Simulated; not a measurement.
System: ZnO (zincite), space group P6_3mc.

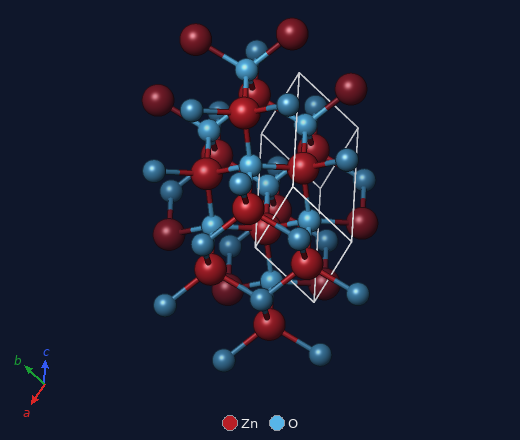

The structure (zinc red, oxygen blue). 2×2×1 cells are drawn. Some periodic images of atoms are drawn too.

It takes space group P6_3mc (No. 186, hexagonal). Conventional cell: a = 3.187 Å, b = 3.187 Å, c = 5.152 Å, α = 90.00°, β = 90.00°, γ = 120.00°. Nearest to Zn lie 4 O at 1.94 to 1.95 Å. Nearest to O lie 4 Zn at 1.94 to 1.95 Å. Farther neighbours and most contacts between anions are not listed.

```
Zn O
1.0
     3.18745    0.00000    0.00000
    -1.59373    2.76042    0.00000
     0.00000    0.00000    5.15240
Zn O
2 2
Direct
  0.33333 0.66667 0.50027
  0.66667 0.33333 0.00027
  0.66667 0.33333 0.37874
  0.33333 0.66667 0.87874
```

Level of theory: DFT LDA, scalar-relativistic, plane waves, PAW; PAW set soft_1. Settings: cutoff 420 eV, 9×9×6 k-mesh, fixed occupations, search for lower states off, third order supercell 3×3×2, pair cutoff 3.887 Å, distances inside cutoff 3, atoms in the supercell 72, q-mesh of the transport sums 17×17×9, isotopes natural, dipole term asked on, 3×3×2 supercell, PAW set soft 1. The conductivities include the coherence part between close branches; the shares for grains, isotopes, branches and paths are of the relaxation-time populations alone. Cubic couplings among atoms farther apart than the pair cutoff are dropped, and neither the cutoff nor the q-mesh was shown to be converged here.

Give the ε∞ at this level of theory.

With one main axis (hexagonal system), two principal values must be equal and the third, along that axis, is free. The principal values of the ε∞ are 5.06, 5.06 and 5.12.

ε∞:

```
5.06 0.00 0.00
0.00 5.06 0.00
0.00 0.00 5.12
```

Wall times in the study that this comes from, which may hold more runs than are used here (LDA, ZnO, cutoff 420 eV), all on 1 × NVIDIA GB200 (shared by up to 2 runs) with 18 threads of Arm Neoverse V2, shared host:

| run | atoms | k-mesh | supercell | third-order supercell | dense mesh | runs | wall time |
| --- | --- | --- | --- | --- | --- | --- | --- |
| SCF | 4 | 6×6×4 | – | – | – | 1 | 0.79 s |
| cell relaxation | 4 | 9×9×6 | – | – | – | 2 | 1.6 to 3.6 s each |
| finite-displacement phonons and thermal conductivity | 4 in the unit cell | 9×9×6 | 3×3×2 | 3×3×2 | 17×17×9 | 1 | 31 min |

[Logs are printed without paths, hosts, clocks, repeated set-up lines and the standing remarks that a program may print on its own settings, such as how far it seeks lower states.]

[Hosts, paths, dates, database ids (printed as entryN), source tags and the programs' standing remarks are cut or masked in the printed files.]

[A step with changed settings may run another functional than the one named; its input shows which.]
